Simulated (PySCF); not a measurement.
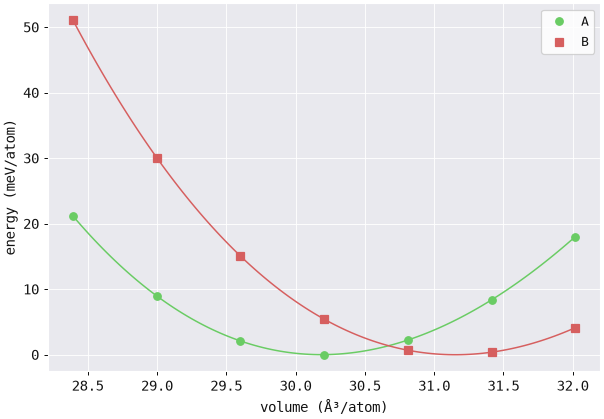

The figure compares two calculations of the energy against volume, each curve from its own zero. The first is for Sb, space group R-3m (No. 166).

The cell holds 2 atoms.

How it was computed, with PySCF 2.14.0: periodic DFT in Gaussian orbitals, no spin polarisation; energies at scaled volumes of the given cell, shape and fractions fixed, counted from the fit's minimum, third-order Birch-Murnaghan fit. Level: revPBE with D3(OP).

- k mesh: 6×6×6
- occupations: Fermi–Dirac
- smearing width: 0.05 eV
- potentials: DZVP MOLOPT SR/GTH PBE
- density cutoff: 50 Ha
- program settings: basis Sb DZVP-MOLOPT-SR-GTH-q5

In the second, the level changes from revPBE with D3(OP) to revPBE with D3.

**Which of A and B is the second calculation, and what did the change do?**

B. The equilibrium volume rises from 30.19 to 31.15 Å³/atom (+3.2 %) and the bulk modulus hardly changes (57.4 and 57.5 GPa).

For both, limits of the calculation: shape and atomic fractions are frozen while scaling, which makes layered, chain and framework solids too stiff.

V0 and the bulk modulus come from third-order Birch–Murnaghan fits.

Cost: the PySCF run behind this (2 atoms in its input) took 7.6 min of wall time on 4 threads of AMD EPYC (Zen 3). The host was shared, so the time is rough.
